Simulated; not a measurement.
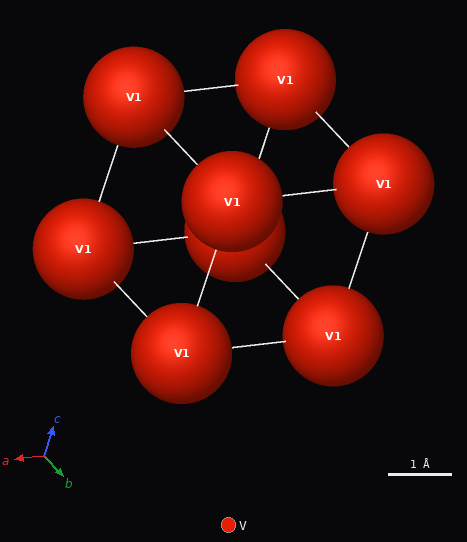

**Figure 1.** The structure as given in the input (spheres-only view of the cell of the calculation, seen at an oblique angle; atoms are numbered from 1 in the order of the input). An atom can appear more than once, as a periodic image.

**Geometry relaxation, with input and output: V**

V (Im-3m, 1 atom in the cell), computed with DFT, PBE, dispersion d3bj, plane waves, PAW, no spin polarisation.

The structure derives from an entry of the Crystallography Open Database. Figures and captions count atoms from 1; the log counts them from 0 in places.

## The program's output
```
Warning: relax: with tetrahedron occupations the Hellmann–Feynman forces and the energy need not agree along the walk (scf.occupations.method in the input reference, under Limitations); prefer a smearing scheme for the relaxation and re-run the relaxed geometry with tetrahedron occupations for the final energies/DOS
Warning: output.forces, output.stress, relax.cell or npt_langevin: where a Kohn–Sham band that disperses or a degenerate level is filled in part under the method tetrahedron, the forces or the stress that this run publishes need not agree with its energy (scf.occupations.method in the input reference, under Limitations); prefer a smearing scheme for the forces or the stress
Engine: dft, aarch64-unknown-linux-gnu
Pseudopotentials: kind: paw
Pseudopotential: V, paw, valence charge 13, recommended cutoff 420 eV (normal), V.paw
Functional definition: PBE
  parameter kappa = 0.804
  parameter beta = 0.06672455060314922
  exchange = pbe_x(kappa = kappa, mu = beta*pi^2/3)
  correlation = pbe_c(beta = beta)
Crystal: 1 atoms, lattice volume = 13.463 Å³
Basis set: ecut = 420 eV, 249 PW (Γ), exchange–correlation on 36×36×36 points (8 copies of the dense FFT grid, shifted against one another)
Bands: 11, of which v1, the nominal top of the filled ones, is band 7 counted from 1 (6 counted from 0)
Symmetry: 48 space group operations
Space group: Im-3m (ITA 229), of the structure as read, at distance tolerance 2.4e-5 Å
k-points: 256 of 8000
Non-local potential: V, projectors of the file, l = 0: 3, l = 1: 2, l = 2: 3, l = 3: 1
PAW form: soft (Blöchl's): semilocal exchange-correlation on the pseudo side does not see the compensation charge
PAW one-centre angular grid: V, 590 points (default); XC on 64 Gauss nodes
Initial density: superposition of atomic densities (neutral atoms: chi_scale 0, normalization atom), corrected by the library's trained network
Initial wavefunctions: pseudopotential atomic-orbital guess
Functional: x = pbe(κ = 0.804, μ = 0.2195149727645171), c = pbe(β = 0.06672455060314922)
SCF iter   1: F=—  HF=-2913.090630 eV  |F-HF|=—  |Δ(HF+E_count)|=         —  Δρ=5.01e-3  dr2=9.06e-4  ethr=1.77e-3  ⟨swp⟩=4.0  Hψ=13543  notcnv=0
preconditioner: auto → none  [metal: no gap  n_scr=0 (ndim 8)  ℏωp=22.6 eV  f_vac=0.000]
SCF iter   2: F=—  HF=-2913.090652 eV  |F-HF|=—  |Δ(HF+E_count)|=   2.18e-5  Δρ=2.53e-3  dr2=2.31e-4  ethr=6.97e-6  ⟨swp⟩=2.0  Hψ=5867  notcnv=0  defer=37
SCF iter   3: F=—  HF=-2913.090706 eV  |F-HF|=—  |Δ(HF+E_count)|=   5.43e-5  Δρ=2.68e-4  dr2=6.99e-6  ethr=1.77e-6  ⟨swp⟩=2.0  Hψ=3783  notcnv=0  defer=67
SCF iter   4: F=—  HF=-2913.090706 eV  |F-HF|=—  |Δ(HF+E_count)|=   2.12e-7  Δρ=5.36e-5  dr2=3.57e-7  ethr=5.38e-8  ⟨swp⟩=2.9  Hψ=5425  notcnv=0  defer=67
SCF iter   5: F=—  HF=-2913.090701 eV  |F-HF|=—  |Δ(HF+E_count)|=   4.74e-6  Δρ=1.60e-5  dr2=2.81e-8  ethr=2.75e-9  ⟨swp⟩=2.1  Hψ=3823  notcnv=0  defer=67
SCF iter   6: F=—  HF=-2913.090701 eV  |F-HF|=—  |Δ(HF+E_count)|=   1.57e-7  Δρ=1.46e-6  dr2=1.78e-10  ethr=2.16e-10  ⟨swp⟩=2.1  Hψ=4363  notcnv=0  defer=67
SCF iter   7: F=-2913.090701 eV  HF=-2913.090701 eV  |F-HF|=0.00e0  |Δ(HF+E_count)|=   1.16e-8  Δρ=7.84e-8  dr2=4.24e-13  ethr=1.00e-12  ⟨swp⟩=4.9  Hψ=9394  notcnv=0
SCF 1 converged in 7 iterations: F = -2913.090701 eV  dr2 = 4.24e-13
  greatest PAW one-centre occupation: 1.000 electrons in one spin orbital (limit 2), on the V atom at site 0 (counted from 0), in its partial waves of l = 0
relax step   1: F+E_penalty+E_count = -2913.09070106 eV  Δ(F+E_penalty+E_count) = +0.000e0 eV  max|allowed force component| = 0.000e0 eV/Å  Δτ_max = 0.0000 Å  P = -8.545 GPa  Ω = 13.463 Å³  (7 SCF iters, accepted)
Crystal: 1 atoms, lattice volume = 12.796 Å³
Initial density: handed on by an earlier stage of this run
Initial wavefunctions: those handed on with the density
iter 1 solved again at ethr=8.26e-6 eV; its pass at ethr=3.10e-3 eV (dr2=1.07e-3 eV) is discarded
SCF iter   1: F=—  HF=-2913.108133 eV  |F-HF|=—  |Δ(HF+E_count)|=         —  Δρ=2.91e-3  dr2=1.00e-3  ethr=8.26e-6  ⟨swp⟩=1.0  Hψ=18516  notcnv=0
preconditioner: auto → none  [metal: no gap  n_scr=0 (ndim 8)  ℏωp=23.2 eV  f_vac=0.000]
SCF iter   2: F=—  HF=-2913.108104 eV  |F-HF|=—  |Δ(HF+E_count)|=   2.93e-5  Δρ=1.90e-3  dr2=2.31e-4  ethr=7.69e-6  ⟨swp⟩=2.2  Hψ=5604  notcnv=0
SCF iter   3: F=—  HF=-2913.108094 eV  |F-HF|=—  |Δ(HF+E_count)|=   1.03e-5  Δρ=6.36e-4  dr2=1.46e-5  ethr=1.78e-6  ⟨swp⟩=2.7  Hψ=5126  notcnv=0
SCF iter   4: F=—  HF=-2913.108151 eV  |F-HF|=—  |Δ(HF+E_count)|=   5.72e-5  Δρ=1.37e-4  dr2=1.90e-6  ethr=1.12e-7  ⟨swp⟩=2.2  Hψ=5687  notcnv=0
SCF iter   5: F=—  HF=-2913.108147 eV  |F-HF|=—  |Δ(HF+E_count)|=   3.48e-6  Δρ=2.51e-6  dr2=7.29e-10  ethr=1.46e-8  ⟨swp⟩=2.1  Hψ=4467  notcnv=0
SCF iter   6: F=—  HF=-2913.108148 eV  |F-HF|=—  |Δ(HF+E_count)|=   6.27e-9  Δρ=3.65e-7  dr2=1.12e-11  ethr=5.61e-12  ⟨swp⟩=2.2  Hψ=5291  notcnv=0
SCF iter   7: F=-2913.108148 eV  HF=-2913.108148 eV  |F-HF|=4.55e-13  |Δ(HF+E_count)|=   1.11e-9  Δρ=2.22e-8  dr2=1.75e-14  ethr=1.00e-12  ⟨swp⟩=4.1  Hψ=8412  notcnv=0
SCF 2 converged in 7 iterations: F = -2913.108148 eV  dr2 = 1.75e-14
relax step   2: F+E_penalty+E_count = -2913.10814751 eV  Δ(F+E_penalty+E_count) = -1.745e-2 eV  max|allowed force component| = 0.000e0 eV/Å  Δτ_max = 0.0000 Å  P = +0.742 GPa  Ω = 12.796 Å³  energy of the carried Pulay correction = +3.870e-4 eV  (7 SCF iters, accepted)
Crystal: 1 atoms, lattice volume = 12.846 Å³
iter 1 solved again at ethr=3.05e-8 eV; its pass at ethr=3.10e-3 eV (dr2=3.97e-6 eV) is discarded
SCF iter   1: F=—  HF=-2913.108224 eV  |F-HF|=—  |Δ(HF+E_count)|=         —  Δρ=2.07e-4  dr2=5.00e-6  ethr=3.05e-8  ⟨swp⟩=2.1  Hψ=18595  notcnv=0
SCF iter   2: F=—  HF=-2913.108228 eV  |F-HF|=—  |Δ(HF+E_count)|=   4.34e-6  Δρ=1.42e-4  dr2=1.26e-6  ethr=3.05e-8  ⟨swp⟩=2.0  Hψ=5639  notcnv=0
SCF iter   3: F=—  HF=-2913.108223 eV  |F-HF|=—  |Δ(HF+E_count)|=   5.79e-6  Δρ=4.82e-5  dr2=8.48e-8  ethr=9.73e-9  ⟨swp⟩=2.6  Hψ=5081  notcnv=0
SCF iter   4: F=—  HF=-2913.108223 eV  |F-HF|=—  |Δ(HF+E_count)|=   1.97e-7  Δρ=1.01e-5  dr2=1.07e-8  ethr=6.53e-10  ⟨swp⟩=2.2  Hψ=5695  notcnv=0
SCF iter   5: F=-2913.108223 eV  HF=-2913.108223 eV  |F-HF|=4.55e-13  |Δ(HF+E_count)|=   3.65e-8  Δρ=1.66e-7  dr2=3.16e-12  ethr=1.00e-12  ⟨swp⟩=4.0  Hψ=12583  notcnv=0
SCF 3 converged in 5 iterations: F = -2913.108223 eV  dr2 = 3.16e-12
relax step   3: F+E_penalty+E_count = -2913.10822284 eV  Δ(F+E_penalty+E_count) = -7.534e-5 eV  max|allowed force component| = 0.000e0 eV/Å  Δτ_max = 0.0000 Å  P = -0.049 GPa  Ω = 12.846 Å³  energy of the carried Pulay correction = +3.568e-4 eV  (5 SCF iters, accepted)
Initial wavefunctions: pseudopotential atomic-orbital guess (no wavefunctions were taken with the density)
iter 1 solved again at ethr=3.18e-9 eV; its pass at ethr=3.10e-3 eV (dr2=4.13e-7 eV) is discarded
SCF iter   1: F=—  HF=-2913.107862 eV  |F-HF|=—  |Δ(HF+E_count)|=         —  Δρ=1.07e-4  dr2=1.72e-7  ethr=3.18e-9  ⟨swp⟩=3.3  Hψ=22465  notcnv=0
SCF iter   2: F=—  HF=-2913.107862 eV  |F-HF|=—  |Δ(HF+E_count)|=   6.75e-7  Δρ=6.03e-5  dr2=1.44e-7  ethr=1.32e-9  ⟨swp⟩=2.0  Hψ=5639  notcnv=0
SCF iter   3: F=—  HF=-2913.107863 eV  |F-HF|=—  |Δ(HF+E_count)|=   4.09e-7  Δρ=3.73e-5  dr2=1.36e-7  ethr=1.11e-9  ⟨swp⟩=2.1  Hψ=4671  notcnv=0
SCF iter   4: F=—  HF=-2913.107863 eV  |F-HF|=—  |Δ(HF+E_count)|=   1.89e-7  Δρ=3.79e-6  dr2=5.14e-10  ethr=1.05e-9  ⟨swp⟩=3.0  Hψ=5592  notcnv=0
SCF iter   5: F=-2913.107863 eV  HF=-2913.107863 eV  |F-HF|=1.82e-12  |Δ(HF+E_count)|=  6.45e-10  Δρ=1.37e-7  dr2=1.39e-12  ethr=1.00e-12  ⟨swp⟩=3.2  Hψ=11748  notcnv=0
SCF 4 converged in 5 iterations: F = -2913.107863 eV  dr2 = 1.39e-12
relax step   4: F+E_penalty+E_count = -2913.10786254 eV  Δ(F+E_penalty+E_count) = +3.603e-4 eV  max|allowed force component| = 0.000e0 eV/Å  Δτ_max = 0.0000 Å  P = -0.037 GPa  Ω = 12.846 Å³  stress off target by 3.71e-2 GPa  SCF on the basis re-selected at this cell (its energy is not comparable with the rows above)  (5 SCF iters)
```

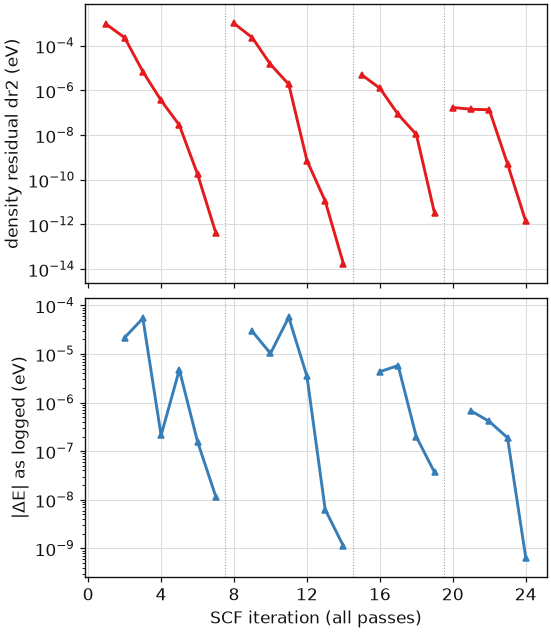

**Figure 2.** Convergence of the self-consistent field: density residual dr2 and size of the energy change against the SCF iteration. The dotted lines part the SCF passes of the relaxation: geometry steps, rejected trials and re-solves on a re-selected basis. The passes take 7, 7, 5 and 5 iterations.

```
basis re-selected at this cell: Δ(F+E_penalty+E_count) = +3.603e-4 eV, ΔP = +0.012 GPa vs the last step (what re-selecting the basis moved, of the pressure what is left beyond the Pulay correction that the steps carried, after the strain that the cell walked since its last selection, with what the two solves' SCF thresholds leave and, on support functions, any second-order correction that the steps lacked; it is no measure of the basis error at this ecutwfc). This SCF's stress stands 3.71e-2 GPa from its target on what of the cell is left free (relax.cell.stress_tol is 5.00e-2 GPa) and its largest allowed force component is 0.00e0 eV/Å (relax.f_tol is 5.00e-3 eV/Å): within both
SCF converged after 5 iterations
Stability not checked: this state was not tested for a lower state beside it, because cold or Methfessel-Paxton smearing, or corrected tetrahedra, fill the levels in a way that the test cannot read (fill_not_monotonic; see scf.lower_state_search)
Free energy (F): -2913.107863 eV
Harris-Foulkes:  -2913.107863 eV  (|F-HF|=1.82e-12)
Internal energy: -2913.107865 eV  (E = F + TS)
E sigma→0 (E₀):  -2913.107863 eV
Entropy (-TS):   0.000003 eV (0.003 meV/atom)
Fermi energy:    17.454999 eV
--- Per-component energies (eV) ---
  E_band       = -132.025687
  E_kinetic    = 337.900394
  E_local      = -860.316120  (includes V_loc(G=0)·N_el)
  E_nonlocal   = -45.375251
  E_hartree    = 400.065777
  E_xc         = -130.985208
  E_vxc        = -166.111972  (∫ρ·V_xc dr)
  E_paw        = -1113.030219  (= ΣΔE_a)
  E_vpaw       = -198.254529  (= ΣTr[D̂ρ^β])
  E_aug_tail   = 0.000281  (compensation charges beyond the density's cutoff)
  E_ewald      = -1500.653877
  E_disp       = -0.713643  (pairwise vdW)
  E_smearing   = 0.000003  (= −TS)
  E_closure    = -0.000000  (closes the sum)
  Σ components = -2913.107863   (vs F -2913.107863, Δ=0.00e0)
--- Forces (eV/Å), atoms counted from 1 ---
  atom   1  V      0.00000000    -0.00000000     0.00000000
  max |Σ_I F_I| component: 2.05e-33 eV/Å
--- Stress (GPa, compression-positive) ---
       -0.037128      -0.000000      -0.000000
        0.000000      -0.037128      -0.000000
       -0.000000       0.000000      -0.037128
  P = ⅓ Tr σ = -0.0371 GPa (-0.371 kbar)
--- Band table (eV; the first three rows and the last of 256) ---
  k-point 0: bands = ["-46.1816", "-19.3966", "-19.3966", "-19.3966", "10.7718", "17.8823", "17.8823", "17.8823", "20.0193", "20.0193", "38.3785"]
  k-point 1: bands = ["-46.1758", "-19.4235", "-19.4047", "-19.3968", "10.8777", "17.8357", "17.8731", "17.9596", "19.9639", "20.0223", "38.2061"]
  k-point 2: bands = ["-46.1592", "-19.5012", "-19.4282", "-19.3974", "11.1876", "17.7027", "17.8332", "18.1876", "19.8290", "20.0327", "37.6880"]
  k-point 255: bands = ["-45.7803", "-20.1061", "-20.1061", "-20.1061", "14.2388", "14.2388", "21.4245", "21.4245", "21.4245", "28.1330", "28.1330"]
--- Relaxed structure (3 steps of the walk, 3 accepted, 1 SCFs on fresh bases) ---
  F+E_penalty+E_count = -2913.10786254 eV   max|allowed force component| = 0.000e0 eV/Å   (the final SCF, on the basis selected at the relaxed cell)
  cell:  # Å, volume = 12.8465 Å³
    - [-1.4753935961712412, 1.4753935961712412, 1.4753935961712412]
    - [1.4753935961712412, -1.4753935961712412, 1.4753935961712412]
    - [1.4753935961712412, 1.4753935961712412, -1.4753935961712412]
  atoms:
    - { symbol: V, position: [0.0, 0.0, 0.0] }
```

## Trajectory as extended XYZ (Å, eV, eV/Å), 4 frames, from step=1 to step=4
```
1
Lattice="-1.4986 1.4986 1.4986 1.4986 -1.4986 1.4986 1.4986 1.4986 -1.4986" Properties=species:S:1:pos:R:3:forces:R:3 step=1 energy=-2913.09070 pressure_GPa=-8.55
V     0.0000    0.0000    0.0000    0.0000   0.0000   0.0000
1
Lattice="-1.4734 1.4734 1.4734 1.4734 -1.4734 1.4734 1.4734 1.4734 -1.4734" Properties=species:S:1:pos:R:3:forces:R:3 step=2 energy=-2913.10815 pressure_GPa=0.74
V     0.0000    0.0000    0.0000    0.0000   0.0000   0.0000
1
Lattice="-1.4754 1.4754 1.4754 1.4754 -1.4754 1.4754 1.4754 1.4754 -1.4754" Properties=species:S:1:pos:R:3:forces:R:3 step=3 energy=-2913.10822 pressure_GPa=-0.05
V     0.0000    0.0000    0.0000    0.0000   0.0000   0.0000
1
Lattice="-1.4754 1.4754 1.4754 1.4754 -1.4754 1.4754 1.4754 1.4754 -1.4754" Properties=species:S:1:pos:R:3:forces:R:3 step=4 energy=-2913.10786 pressure_GPa=-0.04
V     0.0000    0.0000    0.0000    0.0000   0.0000   0.0000
```

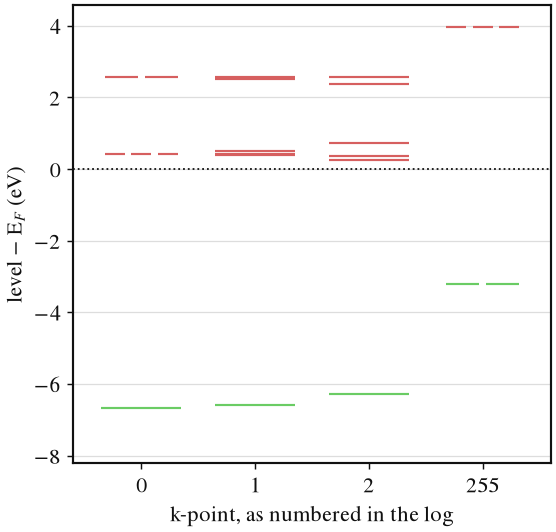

**Figure 3.** Kohn–Sham levels near the Fermi level (dotted) at the few k-points that the log prints; levels within 0.02 eV of each other stand side by side. The system is metallic on the full mesh.

The run was set up as follows.

## Input
```yaml
crystal:
  lattice:
    - [-1.4986106527, 1.4986106527, 1.4986106527]
    - [1.4986106527, -1.4986106527, 1.4986106527]
    - [1.4986106527, 1.4986106527, -1.4986106527]
  atoms:
    - { symbol: V, position: [0.0, 0.0, 0.0] }
basis:
  ecutwfc: 420
kpoints:
  mp_grid: { grid: [20, 20, 20] }
hamiltonian:
  xc: pbe
  dispersion: d3bj
scf:
  occupations: { method: tetrahedron }
output:
  forces: true
  eigenvalues: true
  stress: true
relax:
  adjacent_minimum: "off"
  f_tol: 0.005
  max_steps: 50
  cell: { stress_tol: 0.05 }
```

Launch command:
```bash
dft run input.yaml --threads 1 --pin off --max-ram 2560MiB --backend cpu --events-out ev --progress --plain --runs-dir out
```

## Key numbers

```json
{"quantity": "outcome", "value": "converged"}
{"quantity": "space group (tolerance 0.01 Å)", "value": "Im-3m (229)"}
{"quantity": "electrons treated", "value": "13"}
{"quantity": "free energy", "value": "−2913.1079 eV"}
{"quantity": "Fermi energy", "value": "17.455 eV"}
{"quantity": "gap on the k-point mesh", "value": "none (metallic)"}
{"quantity": "pressure", "value": "−0.04 GPa"}
{"quantity": "final volume", "value": "12.85 Å³"}
{"quantity": "largest force (length of the vector) at the end", "value": "under 0.001 eV/Å"}
{"quantity": "final cell", "value": "a = 2.555 Å, b = 2.555 Å, c = 2.555 Å, α = 109.47°, β = 109.47°, γ = 109.47°"}
{"quantity": "hardware", "value": "1 thread of Arm Neoverse V2, 24 GiB of memory available, shared host"}
{"quantity": "wall time", "value": "7.4 s"}
{"quantity": "peak memory", "value": "0.32 GiB"}
```

Settings chosen away from the usual ones: scf.occupations.width removed; scf.occupations.method set to tetrahedron (from gaussian). Notes on the run: forces and stress from tetrahedron occupations may miss the slope of the energy. The run has no spin polarisation, so a magnetic state may lie lower.
